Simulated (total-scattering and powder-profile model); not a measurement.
# How small crystallites broaden the lines of LiVO₂

LiVO₂ (space group R3̄m, No. 166), a = 2.837 Å and c = 14.773 Å. The lines were simulated for Co Kα₁ and Kα₂ radiation with everything equal but the crystallites: large ones, ones of 50 nm and 12 nm, and ones with a microstrain of 0.4 %. The left panel shows the shape that the simulation gives one line, without its neighbours; the right one shows the widths of all lines. All widths are those of the Kα₁ line alone; the Kα₂ line beside it widens the peak that is measured.

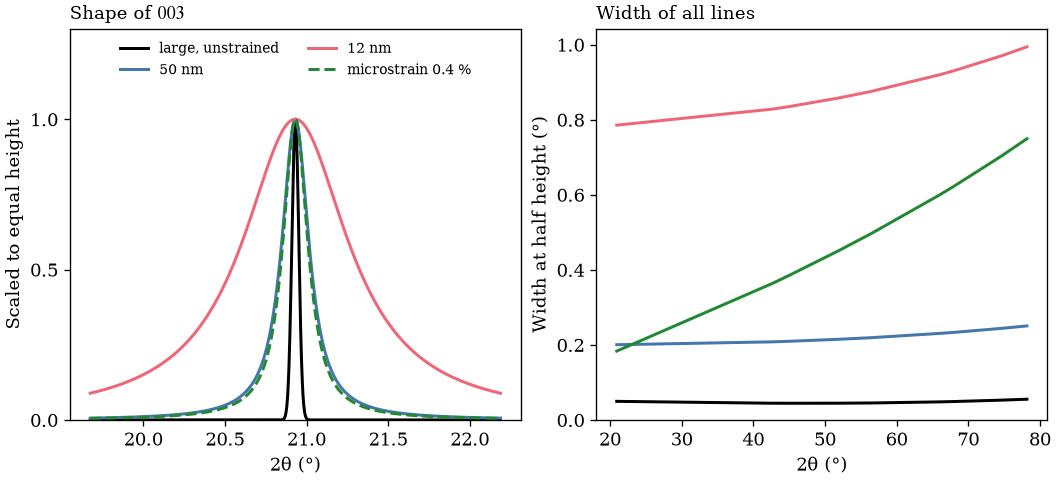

(003) at 20.9° is 0.050° wide for large, unstrained crystallites, which is the instrument's share, and 0.785° for crystallites of 12 nm. Scherrer's formula D = 0.9λ/(β cos θ), with the difference of 0.736° as β, gives 12.7 nm, close to the 12 nm put in. Microstrain, a spread of the lattice constants, broadens lines by 4ε tan θ and so acts most at high angles (0.183° to 0.749° wide over this range at 0.4 %), while the size broadens them by 1/cos θ, nearly evenly at low angles. That difference tells the two apart.
